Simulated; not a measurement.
**Bands by layer and vacuum level of monolayer Bi2Se3, strain -2 %**

Aim: the bands that angle-resolved photoemission would see on monolayer Bi2Se3, strain -2 %, and the vacuum level. Spin–orbit coupling is left out of the bands unless a step names it.

Program: an electronic-structure code. Level of theory: DFT, PBEsol, plane-wave PAW, scalar-relativistic; PAW set soft_1. Results are calculated unless marked as measured.

## Step 1: Set-up

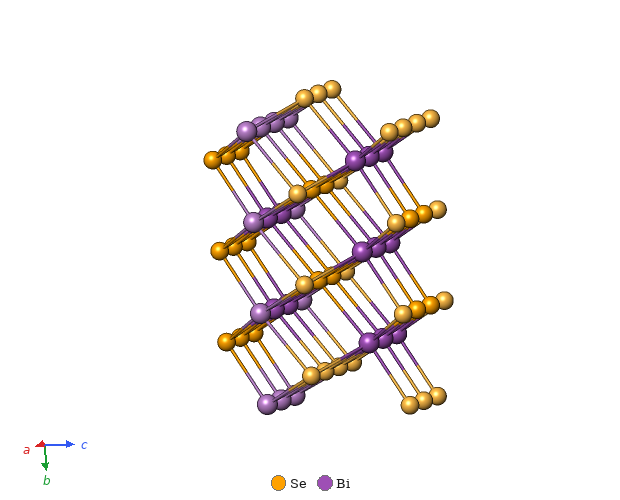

The starting structure, seen from the side, with the c axis across the page (selenium orange, bismuth purple). 2×2×1 cells are drawn. Some periodic images of atoms are drawn too.

The cell holds 5 atoms: 3 Se and 2 Bi. Cell: a = 4.060 Å, b = 4.060 Å, c = 21.966 Å, α = 90.0°, β = 90.0°, γ = 120.0°. It derives from Bi2Se3. How the cell was made: sheets cut from a layered crystal; 1 sheet; biaxial strain (%): -2. Regions: L1, 1 atom (1 Se); L2, 1 atom (1 Bi); L3, 1 atom (1 Se); rest, 2 atoms (1 Bi and 1 Se). Vacuum lies along c.

## Step 2: Relaxation

Levels and vacuum steps follow bond lengths, so the atoms are relaxed first. A dispersion term is on.

input.yaml reads:

```yaml
crystal:
  lattice:
    - [4.06014, 0.0, 0.0]
    - [-2.03007, 3.516184383, 0.0]
    - [0.0, 0.0, 21.9661842666]
  atoms:
    - { symbol: Se, position: [0.333333333, 0.666666667, 0.658566098] }
    - { symbol: Bi, position: [0.0, 0.0, 0.587952256] }
    - { symbol: Se, position: [0.666666667, 0.333333333, 0.5] }
    - { symbol: Bi, position: [0.333333333, 0.666666667, 0.412047744] }
    - { symbol: Se, position: [0.0, 0.0, 0.341433902] }
kpoints:
  mp_grid: { grid: [6, 6, 1] }
scf:
  occupations: { method: fermi_dirac, width: 0.02 }
  n_extra_bands: 8
hamiltonian:
  xc: pbesol
  pseudopotentials: { kind: paw, paw: { folder: soft_1 }, xc_functional: pbe }
  dispersion: d3bj
output:
  forces: true
  write_potential: true
  volumetric_format: []
relax:
  f_tol: 0.03
  max_steps: 45
```

Command:

```
$ dft run input.yaml --threads 4 --pin off --max-ram 11264MiB --backend cpu --events-out ev --progress --plain --runs-dir out
```

Numbers of over 12 decimals in the logs are rounded to 6 here.

Output:

```text
scf.n_extra_bands = 8 over 39 filled bands (N_el = 78.0): the run solves 47 bands
Engine: dft, x86_64-unknown-linux-gnu
Pseudopotentials: kind: paw
Pseudopotential: Se, paw, valence charge 16, recommended cutoff 420 eV (normal), soft_1/Se.paw
Pseudopotential: Bi, paw, valence charge 15, recommended cutoff 420 eV (normal), soft_1/Bi.paw
Functional definition: PBEsol
  exchange = pbesol_x
  correlation = pbesol_c
Crystal: 5 atoms, lattice volume = 313.594 Å³
Basis set: ecut = 420 eV, 6085 PW (Γ), exchange–correlation on 60×60×300 points (8 copies of the dense FFT grid, shifted against one another)
Bands: 47, of which v1, the nominal top of the filled ones, is band 39 counted from 1 (38 counted from 0)
Symmetry: 12 space group operations
Space group: P-3m1 (ITA 164), of the structure as read, at distance tolerance 6.8e-5 Å
k-points: 7 of 36
Non-local potential: Se, projectors of the file, l = 0: 2, l = 1: 2, l = 2: 3, l = 3: 1
Non-local potential: Bi, projectors of the file, l = 0: 2, l = 1: 2, l = 2: 2, l = 3: 1
PAW form: soft (Blöchl's): semilocal exchange-correlation on the pseudo side does not see the compensation charge
PAW frozen core: Se, regenerated for the run's functional, and the local potential with it (the file was generated under x = pbe(κ = 0.804, μ = 0.219515), c = pbe(β = 0.066725))
PAW frozen core: Bi, regenerated for the run's functional, and the local potential with it (the file was generated under x = pbe(κ = 0.804, μ = 0.219515), c = pbe(β = 0.066725))
PAW one-centre angular grid: Se, 590 points (default); XC on 64 Gauss nodes
PAW one-centre angular grid: Bi, 590 points (default); XC on 64 Gauss nodes
Initial density: superposition of atomic densities (neutral atoms: chi_scale 0, normalization atom)
Initial wavefunctions: pseudopotential atomic-orbital guess
Functional: x = pbesol(κ = 0.804, μ = 0.123457), c = pbesol(β = 0.046)
SCF iter   1: F=—  HF=-40765.587031 eV  |F-HF|=—  |Δ(HF+E_count)|=         —  Δρ=2.00e-2  dr2=3.00e0  ethr=3.10e-3  ⟨swp⟩=8.7  Hψ=1429  notcnv=0
preconditioner: auto → Resta (q_TF=auto, 2.164 Å⁻¹)  ε∞=1.8  [insulator: Δε(μ)=1.438 eV  Ē_g=16.266 eV  σ=0.020 eV  W_gap=1.00  n_scr=68 (ndim 8)  ℏωp=14.5 eV  f_vac=0.545  D(μ)=0.00/eV (n_scr^D=0)  ε∞_Penn≈1.8  vacuum switching on, ρ_ref=1.9e-2 e/Å³]
SCF iter   2: F=—  HF=-40765.041022 eV  |F-HF|=—  |Δ(HF+E_count)|=   5.46e-1  Δρ=9.57e-3  dr2=1.89e0  ethr=3.10e-3  ⟨swp⟩=3.0  Hψ=548  notcnv=0  defer=11
SCF iter   3: F=—  HF=-40764.931186 eV  |F-HF|=—  |Δ(HF+E_count)|=   1.10e-1  Δρ=7.36e-3  dr2=8.93e-1  ethr=2.42e-3  ⟨swp⟩=3.1  Hψ=454  notcnv=0  defer=11
SCF iter   4: F=—  HF=-40764.841258 eV  |F-HF|=—  |Δ(HF+E_count)|=   8.99e-2  Δρ=3.83e-3  dr2=1.55e-1  ethr=1.14e-3  ⟨swp⟩=2.1  Hψ=429  notcnv=0  defer=11
SCF iter   5: F=—  HF=-40764.824414 eV  |F-HF|=—  |Δ(HF+E_count)|=   1.68e-2  Δρ=1.01e-3  dr2=5.58e-3  ethr=1.99e-4  ⟨swp⟩=2.4  Hψ=376  notcnv=0  defer=11
SCF iter   6: F=—  HF=-40764.824421 eV  |F-HF|=—  |Δ(HF+E_count)|=   6.28e-6  Δρ=2.10e-4  dr2=1.08e-4  ethr=7.16e-6  ⟨swp⟩=2.0  Hψ=432  notcnv=0  defer=11
SCF iter   7: F=-40764.824455 eV  HF=-40764.824458 eV  |F-HF|=3.27e-6  |Δ(HF+E_count)|=   3.74e-5  Δρ=5.16e-5  dr2=1.02e-5  ethr=2.88e-8  ⟨swp⟩=10.1  Hψ=2861  notcnv=0
SCF 1 converged in 7 iterations: F = -40764.824455 eV  dr2 = 1.02e-5
  greatest PAW one-centre occupation: 1.000 electrons in one spin orbital (limit 2), on the Se atom at site 4 (counted from 0), in its partial waves of l = 2
relax step   1: F+E_penalty+E_count = -40764.82445490 eV  Δ(F+E_penalty+E_count) = +0.000e0 eV  max|allowed force component| = 3.036e-1 eV/Å  Δτ_max = 0.0000 Å  (7 SCF iters, dr2 threshold 2.25e-5 eV, accepted)
Initial density: handed on by an earlier stage of this run
Initial wavefunctions: those handed on with the density
iter 1 solved again at ethr=1.07e-4 eV; its pass at ethr=3.10e-3 eV (dr2=8.37e-2 eV) is discarded
SCF iter   1: F=—  HF=-40764.822879 eV  |F-HF|=—  |Δ(HF+E_count)|=         —  Δρ=1.55e-3  dr2=8.44e-2  ethr=1.07e-4  ⟨swp⟩=2.0  Hψ=1067  notcnv=0  defer=11
preconditioner: auto → Resta (q_TF=auto, 2.164 Å⁻¹)  ε∞=2.4  [insulator: Δε(μ)=1.035 eV  Ē_g=9.344 eV  σ=0.020 eV  W_gap=1.00  n_scr=68 (ndim 8)  ℏωp=11.1 eV  f_vac=0.548  D(μ)=0.00/eV (n_scr^D=0)  ε∞_Penn≈2.4  vacuum switching on, ρ_ref=6.3e-3 e/Å³]
SCF iter   2: F=—  HF=-40764.821785 eV  |F-HF|=—  |Δ(HF+E_count)|=   1.09e-3  Δρ=2.26e-3  dr2=9.43e-2  ethr=1.07e-4  ⟨swp⟩=3.1  Hψ=462  notcnv=0  defer=11
SCF iter   3: F=—  HF=-40764.811887 eV  |F-HF|=—  |Δ(HF+E_count)|=   9.90e-3  Δρ=6.53e-4  dr2=2.19e-3  ethr=1.07e-4  ⟨swp⟩=3.0  Hψ=408  notcnv=0  defer=11
SCF iter   4: F=—  HF=-40764.811436 eV  |F-HF|=—  |Δ(HF+E_count)|=   4.51e-4  Δρ=1.76e-4  dr2=1.40e-4  ethr=2.81e-6  ⟨swp⟩=2.0  Hψ=440  notcnv=0  defer=11
SCF iter   5: F=—  HF=-40764.811433 eV  |F-HF|=—  |Δ(HF+E_count)|=   2.52e-6  Δρ=5.75e-5  dr2=9.04e-6  ethr=1.80e-7  ⟨swp⟩=2.0  Hψ=414  notcnv=0  defer=11
SCF iter   6: F=-40764.811439 eV  HF=-40764.811439 eV  |F-HF|=2.32e-8  |Δ(HF+E_count)|=   5.73e-6  Δρ=1.23e-5  dr2=7.30e-7  ethr=7.38e-9  ⟨swp⟩=11.3  Hψ=2963  notcnv=0
SCF 2 converged in 6 iterations: F = -40764.811439 eV  dr2 = 7.30e-7
relax step   2: F+E_penalty+E_count = -40764.81143878 eV  Δ(F+E_penalty+E_count) = +1.302e-2 eV  max|allowed force component| = 4.831e-1 eV/Å  Δτ_max = 0.0479 Å  (6 SCF iters, dr2 threshold 5.76e-6 eV, rejected (line search))
SCF iter   1: F=—  HF=-40764.836810 eV  |F-HF|=—  |Δ(HF+E_count)|=         —  Δρ=9.54e-4  dr2=3.11e-2  ethr=3.98e-4  ⟨swp⟩=4.1  Hψ=681  notcnv=0  defer=11
preconditioner: auto → Resta (q_TF=auto, 2.164 Å⁻¹)  ε∞=2.4  [insulator: Δε(μ)=0.986 eV  Ē_g=9.388 eV  σ=0.020 eV  W_gap=1.00  n_scr=68 (ndim 8)  ℏωp=11.1 eV  f_vac=0.549  D(μ)=0.00/eV (n_scr^D=0)  ε∞_Penn≈2.4  vacuum switching on, ρ_ref=6.4e-3 e/Å³]
SCF iter   2: F=—  HF=-40764.836345 eV  |F-HF|=—  |Δ(HF+E_count)|=   4.65e-4  Δρ=1.35e-3  dr2=3.21e-2  ethr=3.98e-5  ⟨swp⟩=3.3  Hψ=534  notcnv=0  defer=11
SCF iter   3: F=—  HF=-40764.832846 eV  |F-HF|=—  |Δ(HF+E_count)|=   3.50e-3  Δρ=3.89e-4  dr2=8.38e-4  ethr=3.98e-5  ⟨swp⟩=3.0  Hψ=409  notcnv=0  defer=11
SCF iter   4: F=—  HF=-40764.832654 eV  |F-HF|=—  |Δ(HF+E_count)|=   1.91e-4  Δρ=1.01e-4  dr2=4.75e-5  ethr=1.07e-6  ⟨swp⟩=2.0  Hψ=405  notcnv=0  defer=11
SCF iter   5: F=—  HF=-40764.832693 eV  |F-HF|=—  |Δ(HF+E_count)|=   3.85e-5  Δρ=3.20e-5  dr2=2.94e-6  ethr=6.09e-8  ⟨swp⟩=2.1  Hψ=455  notcnv=0  defer=11
SCF iter   6: F=—  HF=-40764.832695 eV  |F-HF|=—  |Δ(HF+E_count)|=   1.76e-6  Δρ=9.28e-6  dr2=4.22e-7  ethr=3.78e-9  ⟨swp⟩=2.0  Hψ=591  notcnv=0  defer=11
SCF iter   7: F=-40764.832695 eV  HF=-40764.832695 eV  |F-HF|=4.02e-8  |Δ(HF+E_count)|=   2.39e-7  Δρ=2.81e-6  dr2=2.11e-8  ethr=1.28e-10  ⟨swp⟩=10.0  Hψ=2444  notcnv=0
SCF 3 converged in 7 iterations: F = -40764.832695 eV  dr2 = 2.11e-8
relax step   3: F+E_penalty+E_count = -40764.83269494 eV  Δ(F+E_penalty+E_count) = -8.240e-3 eV  max|allowed force component| = 9.933e-3 eV/Å  Δτ_max = 0.0181 Å  (7 SCF iters, accepted)
NSCF: frozen V_eff on 7 k-points
the band table was solved once a step of the walk had ended and its energy, with any forces and stress, was formed, with the checks that follow a solve (1698 applications of the Hamiltonian). They found nothing against the state; the energy, forces and stress were not computed again (output.eigenvalues in the input reference)
WARN: The input density's exchange-correlation potential varies sharply where the density is thin. Do not read a vacuum level from v_tot or v_xc, or from such a field of the output density. On a cell that repeats whose density bears no net charge and no dipole along the vacuum's axis use v_es (v_loc + v_h of the components); under efield.dipole_correction with no amplitude use v_es + v_field, which holds any external [...]
SCF converged after 7 iterations
Free energy (F): -40764.832695 eV
Harris-Foulkes:  -40764.832695 eV  (|F-HF|=4.02e-8)
Internal energy: -40764.832695 eV  (E = F + TS)
E sigma→0 (E₀):  -40764.832695 eV
Fermi energy:    0.922486 eV
--- Per-component energies (eV) ---
  E_band       = -1968.262723
  E_kinetic    = 837.641245
  E_local      = -60343.496045  (includes V_loc(G=0)·N_el)
  E_nonlocal   = -235.479919
  E_hartree    = 29730.913163
  E_xc         = -556.624001
  E_vxc        = -534.980116  (∫ρ·V_xc dr)
  E_paw        = -27274.134564  (= ΣΔE_a)
  E_vpaw       = -1153.783146  (= ΣTr[D̂ρ^β])
  E_aug_tail   = -0.000690  (compensation charges beyond the density's cutoff)
  E_ewald      = 17074.616619
  E_disp       = -1.473446  (pairwise vdW)
  E_core_change = 3.204944  (= ΣΔE_core)
  E_smearing   = -0.000000  (= −TS)
  E_closure    = 0.000000  (closes the sum)
  Σ components = -40764.832695   (vs F -40764.832695, Δ=0.00e0)
--- Forces (eV/Å), atoms counted from 1 ---
  atom   1  Se     0.00000000     0.00000000    -0.00993262
  atom   2  Bi     0.00000000    -0.00000000     0.00723209
  atom   3  Se    -0.00000000     0.00000000     0.00000000
  atom   4  Bi    -0.00000000     0.00000000    -0.00723209
  atom   5  Se     0.00000000    -0.00000000     0.00993262
  max |Σ_I F_I| component: 3.47e-18 eV/Å
--- Band table (eV; the first three rows and the last of 7) ---
  k-point 0: bands = [... 35 lower, -0.3426, -0.1947, -0.1947, 0.1376, 1.3985, 2.6705, 2.6705, 3.2191, ... 4 higher]
  k-point 1: bands = [... 35 lower, -0.8805, -0.1590, 0.1156, 0.4106, 2.1622, 2.9634, 3.0432, 3.4172, ... 4 higher]
  k-point 2: bands = [... 35 lower, -1.1531, -0.7490, -0.3076, 0.1791, 2.1431, 3.3048, 3.4493, 4.0293, ... 4 higher]
  k-point 6: bands = [... 35 lower, -1.9824, -0.9957, 0.0105, 0.0105, 2.6925, 3.5966, 3.5966, 4.8721, ... 4 higher]
--- Relaxed structure (3 steps of the walk, 2 accepted, 0 SCFs on fresh bases) ---
  F+E_penalty+E_count = -40764.83269494 eV   max|allowed force component| = 9.933e-3 eV/Å
  atoms:
    - { symbol: Se, position: [0.333333, 0.666667, 0.659195] }
    - { symbol: Bi, position: [-4.2558549260926384e-17, -1.7023419709540433e-17, 0.587128] }
    - { symbol: Se, position: [0.666667, 0.333333, 0.5] }
    - { symbol: Bi, position: [0.333333, 0.666667, 0.412872] }
    - { symbol: Se, position: [-4.2558549260926384e-17, -1.7023419709540433e-17, 0.340805] }
```

Wall time 4.1 s (4 threads of AMD EPYC 7B13 (Zen 3), shared host); peak memory 0.79 GiB; 14 s of CPU time.

The steps of the relaxation:

```tsv
step	energy less that of the first step (eV)	largest force component (eV/Å)
1	0.0000	0.3036
2	0.0130	0.4831
3	-0.0082	0.0099
```

Relaxation step 2 was tried and not accepted.

Forces are held to the 12 operations that the run works with; a distortion that breaks them can't arise in this run.

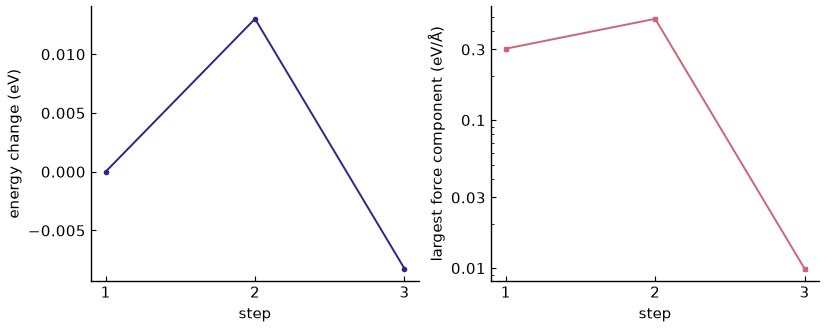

Energy and largest force along the relaxation.

The atoms that moved most (Å):

```tsv
atom	dx	dy	dz	length
Bi2	0.000	0.000	-0.018	0.018
Bi4	0.000	0.000	0.018	0.018
Se1	0.000	0.000	0.014	0.014
Se5	0.000	0.000	-0.014	0.014
```

The relaxed structure:

```xyz
5
Lattice="4.0601 0.0000 0.0000 -2.0301 3.5162 0.0000 0.0000 0.0000 21.9662" Properties=species:S:1:pos:R:3
Se    0.0000    2.3441   14.4800
Bi    0.0000    0.0000   12.8970
Se    2.0301    1.1721   10.9831
Bi    0.0000    2.3441    9.0692
Se    0.0000    0.0000    7.4862
```

This step gave:

```
free energy                                                         : -40764.8327 eV
Fermi energy                                                        : 0.9225 eV
symmetry operations                                                 : 12
gap on the k-mesh                                                   : 0.9879 eV
ionisation potential, upper face                                    : 5.965 eV
upper vacuum level less the lowest empty level (Kohn–Sham affinity) : 4.977 eV
ionisation potential, lower face                                    : 5.965 eV
```

The relaxation ends 1.6 meV an atom lower, with a largest force component of 0.0099 eV/Å.

(Continued in part 2 of 2.)

[Logs are printed without paths, hosts, clocks, repeated set-up lines and the standing remarks that a program may print on its own settings, such as how far it seeks lower states.]

[Hosts, paths, dates, database ids (printed as entryN), source tags and the programs' standing remarks are cut or masked in the printed files.]

[Maps of the electrostatic potential energy from the program leave out the sawtooth potential of an applied field or a dipole correction, so their vacuum need not be flat; work functions include it.]
